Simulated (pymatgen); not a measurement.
# CaO seen with X-rays and with neutrons

CaO, hexagonal, space group P6₃/mmc (No. 194); a = 3.992 Å and c = 4.785 Å (computed by DFT). Both patterns were computed from this one structure by kinematic theory, for Cu Kα₁ radiation (1.5406 Å) and neutrons of 1.594 Å (nuclear scattering alone). The axis d doesn’t depend on the wavelength, so lines of the same planes stand at the same place.

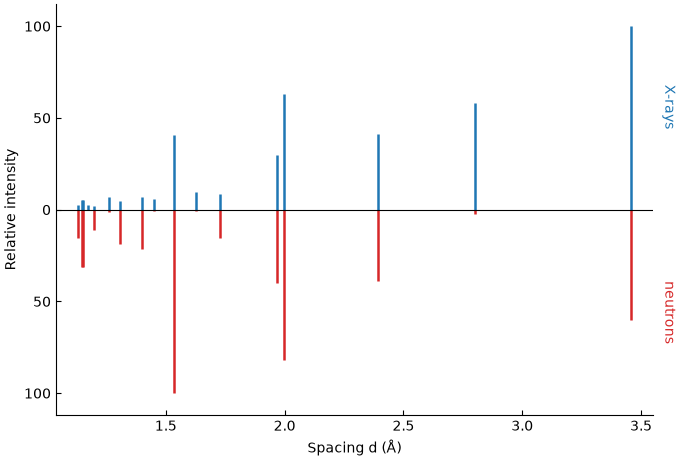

In the range that both cover, (100) (d = 3.457 Å) is the strongest line with X-rays and (112) (d = 1.533 Å) with neutrons. (112) goes from 41 % with X-rays to 100 % with neutrons. (101) goes from 58 % with X-rays to 3 % with neutrons. X-rays scatter from electrons, so Ca with 20 of them outweighs O with 8, and the atoms' scattering falls off towards small d. Neutrons scatter from nuclei, without such a fall-off, and with scattering lengths that have nothing to do with the number of electrons: 4.7 fm for Ca and 5.8 fm for O. The X-ray pattern was computed with B factors of 1.6 to 1.7 Å², the neutron pattern with B factors of 0.4 to 0.5 Å². Both patterns are scaled to their strongest line in the range shown; lines under about 1 % are missing. This is not the usual form of CaO, which has the space group Fm3̄m.

Measured cost of the runs behind these results (pymatgen, CaO), all on 1 thread of Arm Neoverse V2, shared host:

| run | wall time |
| --- | --- |
| X-ray powder pattern | 1.3 s |
| neutron powder pattern | 1.3 s |
